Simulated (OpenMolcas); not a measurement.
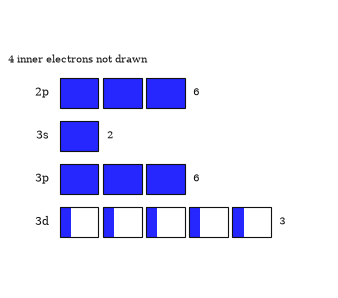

The outer shells of the leading configuration of the lowest level: a box for each of the 2l + 1 orbitals, shaded by the share of the shell that is filled, with the electron count at the right.

V²⁺: multiconfigurational calculation

System: V²⁺, among 4 point charges of −1 e at 2.12 Å, square (D4h), whose field is part of the energies.
Method: state-averaged SS-CASPT2, IPEA shift 0.25, imaginary shift 0.1 hartree, closed shells 3s 3p correlated, active space 3 electrons in the shell 3d, basis ANO-RCC-VDZP, DKH2 scalar Hamiltonian, spin-orbit coupling by RASSI with atomic mean-field integrals (OpenMolcas).

**Input file**
```
&GATEWAY
Coord
1

V 0.0 0.0 0.0
Basis=ANO-RCC-VDZP
Group=XYZ
NoMove
AngMom=0.0 0.0 0.0
AMFI
XField
2 Angstrom 0
2.120000 0.000000 0.000000 -1.000000
0.000000 2.120000 0.000000 -1.000000
&SEWARD
&RASSCF
FileOrb=start.orb
Symmetry=1
Spin=4
nActEl=3 0 0
Inactive=3 6
Ras2=5 0
CIRoot=10 10 1
SDav=10
CIMx=300
Iter=120 100
PrWF=0.3
OrbListing=Nothing
MaxOrb=0
>>> COPY $Project.JobIph JOB001
&RASSCF
FileOrb=start.orb
Symmetry=1
Spin=2
nActEl=3 0 0
Inactive=3 6
Ras2=5 0
CIRoot=40 40 1
SDav=40
CIMx=300
Iter=120 100
PrWF=0.3
OrbListing=Nothing
MaxOrb=0
>>> COPY $Project.JobIph JOB002
&RASSI
NrOfJobIphs=2 10 40
1 2 3 4 5 6 7 8 9 10
1 2 3 4 5 6 7 8 9 10 11 12 13 14 15 16 17 18 19 20 21 22 23 24 25 26 27
28 29 30 31 32 33 34 35 36 37 38 39 40
IphNames
JOB001
JOB002
EJob
SpinOrbit
DIPRint=1.0
SOCoupling=1000.0
Subsets=2
Property=9
'ANGMOM' 1 'ANGMOM' 2 'ANGMOM' 3 'MLTPL  1' 1 'MLTPL  1' 2 'MLTPL  1' 3
'AMFI' 1 'AMFI' 2 'AMFI' 3
SOProperty=3
'ANGMOM' 1 'ANGMOM' 2 'ANGMOM' 3
>>> COPY JOB001 $Project.JobIph
&CASPT2
Multistate=10 1 2 3 4 5 6 7 8 9 10
NoMult
Frozen=2 3
IPEA=0.25
Imaginary=0.1
MaxIter=60
WThr=0.0 0.3 0.05
PrWF=0.5
NoMix
>>> COPY JOB002 $Project.JobIph
&CASPT2
Multistate=40 1 2 3 4 5 6 7 8 9 10 11 12 13 14 15 16 17 18 19 20 21 22
23 24 25 26 27 28 29 30 31 32 33 34 35 36 37 38 39 40
NoMult
Frozen=2 3
IPEA=0.25
Imaginary=0.1
MaxIter=60
WThr=0.0 0.3 0.05
PrWF=0.5
NoMix
```

The file start.orb holds starting orbitals from an earlier step. A driver script formed the levels outside the program, from RASSI's spin-orbit matrix and the CASPT2 energies (for multi-state variants, the effective Hamiltonian), averaged over the components of each term or state. The log and the time are those of the CASPT2 step.

Command:
```bash
OMP_NUM_THREADS=1 MOLCAS_MEM=1689 MOLCAS_PROJECT=a pymolcas a.inp > a.log  # once for each step of the input, in one work folder
```

**Log (extracts)**
```
--- CASPT2 ---
Orbital specifications:
      -----------------------

      Symmetry species                           1   2
                                                ag  au
      Frozen orbitals                            2   3
      Inactive orbitals                          1   3
      Active orbitals                            5   0
      Secondary orbitals                         7  13
      Deleted orbitals                           0   0
      Number of basis functions                 15  19
Type of calculation                        SS-CASPT2
      Fock operator                              state-specific
      IPEA shift                                 0.25
      Real shift                                 0.00
      Imaginary shift                            0.10
      The input orbitals will be transformed to quasi-canonical
Reference energy:        -949.4344379170
      E2 (Non-variational):      -0.2435953970
      Shift correction:          -0.0002354395
      E2 (Variational):          -0.2438308365
      Total energy:            -949.6782687535
      Residual norm:              0.0000002559
      Reference weight:           0.94885
      Contributions to the CASPT2 correlation energy
      Active & Virtual Only:         -0.0201786800
      One Inactive Excited:          -0.1025940812
      Two Inactive Excited:          -0.1208226357
Reference energy:        -949.4344379170
      E2 (Non-variational):      -0.2435954035
      Shift correction:          -0.0002354390
      E2 (Variational):          -0.2438308425
      Total energy:            -949.6782687595
      Residual norm:              0.0000002559
      Reference weight:           0.94885
      Contributions to the CASPT2 correlation energy
      Active & Virtual Only:         -0.0201786842
      One Inactive Excited:          -0.1025940835
      Two Inactive Excited:          -0.1208226357
::    CASPT2 Root  1     Total energy:   -949.67826875
::    CASPT2 Root  2     Total energy:   -949.67826876
::    CASPT2 Root  3     Total energy:   -949.66679854
::    CASPT2 Root  4     Total energy:   -949.67431015
::    CASPT2 Root  5     Total energy:   -949.65797527
::    CASPT2 Root  6     Total energy:   -949.65797529
::    CASPT2 Root  7     Total energy:   -949.65015828
::    CASPT2 Root  8     Total energy:   -949.61869002
::    CASPT2 Root  9     Total energy:   -949.58485876
::    CASPT2 Root 10     Total energy:   -949.58485879
--- CASPT2 ---
Orbital specifications:
      -----------------------

      Symmetry species                           1   2
                                                ag  au
      Frozen orbitals                            2   3
      Inactive orbitals                          1   3
      Active orbitals                            5   0
      Secondary orbitals                         7  13
      Deleted orbitals                           0   0
      Number of basis functions                 15  19
Type of calculation                        SS-CASPT2
      Fock operator                              state-specific
      IPEA shift                                 0.25
      Real shift                                 0.00
      Imaginary shift                            0.10
      The input orbitals will be transformed to quasi-canonical
Reference energy:        -949.3691383181
      E2 (Non-variational):      -0.2524703113
      Shift correction:          -0.0002409055
      E2 (Variational):          -0.2527112168
      Total energy:            -949.6218495349
      Residual norm:              0.0000001217
      Reference weight:           0.94537
      Contributions to the CASPT2 correlation energy
      Active & Virtual Only:         -0.0256830666
      One Inactive Excited:          -0.1042204520
      Two Inactive Excited:          -0.1225667927
Reference energy:        -949.3681477073
      E2 (Non-variational):      -0.2568197003
      Shift correction:          -0.0004873323
      E2 (Variational):          -0.2573070326
      Total energy:            -949.6254547399
      Residual norm:              0.0000007663
      Reference weight:           0.93821
      Contributions to the CASPT2 correlation energy
      Active & Virtual Only:         -0.0283467071
      One Inactive Excited:          -0.1056891846
      Two Inactive Excited:          -0.1227838086
::    CASPT2 Root  1     Total energy:   -949.62184953
::    CASPT2 Root  2     Total energy:   -949.62545474
::    CASPT2 Root  3     Total energy:   -949.62545476
::    CASPT2 Root  4     Total energy:   -949.62250670
::    CASPT2 Root  5     Total energy:   -949.61785345
::    CASPT2 Root  6     Total energy:   -949.61998346
::    CASPT2 Root  7     Total energy:   -949.61608405
::    CASPT2 Root  8     Total energy:   -949.61608405
::    CASPT2 Root  9     Total energy:   -949.61214638
::    CASPT2 Root 10     Total energy:   -949.61214638
::    CASPT2 Root 11     Total energy:   -949.61211269
::    CASPT2 Root 12     Total energy:   -949.60408252
::    CASPT2 Root 13     Total energy:   -949.60366430
::    CASPT2 Root 14     Total energy:   -949.60714607
::    CASPT2 Root 15     Total energy:   -949.61282560
::    CASPT2 Root 16     Total energy:   -949.61282561
::    CASPT2 Root 17     Total energy:   -949.60436338
::    CASPT2 Root 18     Total energy:   -949.58372424
::    CASPT2 Root 19     Total energy:   -949.58372424
::    CASPT2 Root 20     Total energy:   -949.58592269
::    CASPT2 Root 21     Total energy:   -949.58359967
::    CASPT2 Root 22     Total energy:   -949.57738909
::    CASPT2 Root 23     Total energy:   -949.58088929
::    CASPT2 Root 24     Total energy:   -949.58088939
::    CASPT2 Root 25     Total energy:   -949.56238469
::    CASPT2 Root 26     Total energy:   -949.55381179
::    CASPT2 Root 27     Total energy:   -949.54769794
::    CASPT2 Root 28     Total energy:   -949.54769794
::    CASPT2 Root 29     Total energy:   -949.53723175
::    CASPT2 Root 30     Total energy:   -949.53036723
```

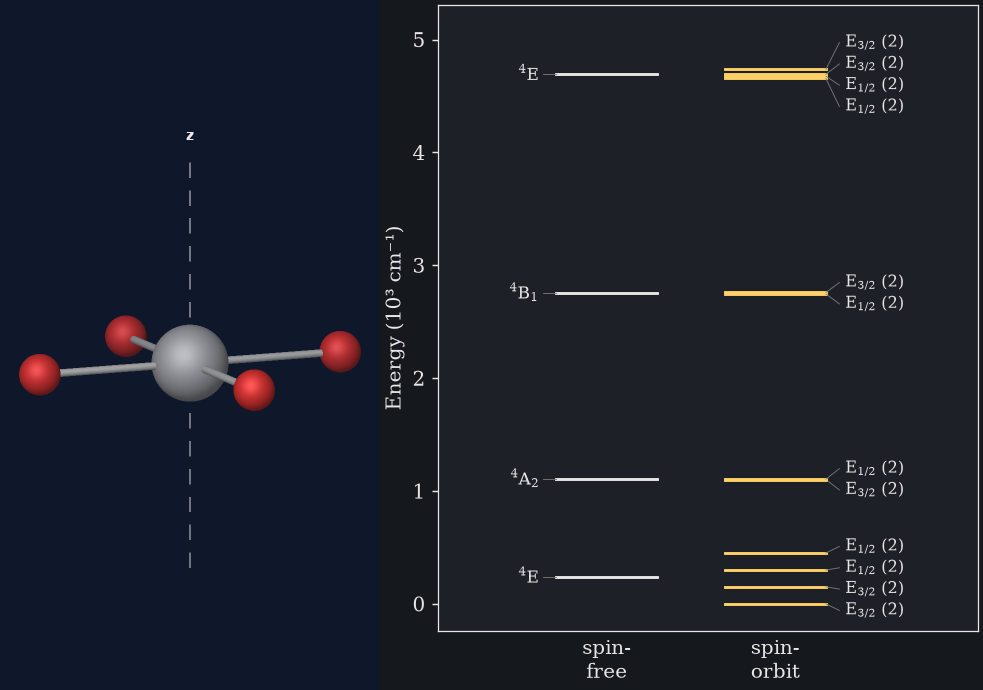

V²⁺ (3d³) among 4 point charges of −1 e at 2.12 Å, arranged as: square (D4h), with its levels. Labels give the representation in O, Td, D4 or D3 as the site allows (double group for half-integer spin) where it could be assigned and, in brackets, the degeneracy; spin-free states, where drawn, share the zero of the spin-orbit levels. The ground level is E₃/₂, a Kramers doublet, 100 % from states of spin multiplicity 4. Its principal g values are 0.31, 0.31 and 1.05, easy-axis. The next level lies at 151 cm⁻¹ (E₃/₂). The lowest spin-free state is ⁴E, from the free-ion F term; of the same spin there follow at 869 cm⁻¹ (⁴A₂), 2,520 cm⁻¹ (⁴B₁) and 4,450 cm⁻¹ (⁴E) above it.

**Results in brief**

- outcome: converged
- energy of the lowest spin-free term: −949.67827 hartree
- energy of the lowest spin-orbit level: −949.67937 hartree
- CASPT2 correlation energy: −0.2438 hartree
- largest spread among components of a term: 0.0 cm⁻¹
- lowest reference weight: 0.933
- hardware: 1 thread of Arm Neoverse V1, 24 GiB of memory available, shared host
- wall time: 3.9 s

**Remarks**

To bear in mind: point charges lack covalency, field too small at true ligand charges.
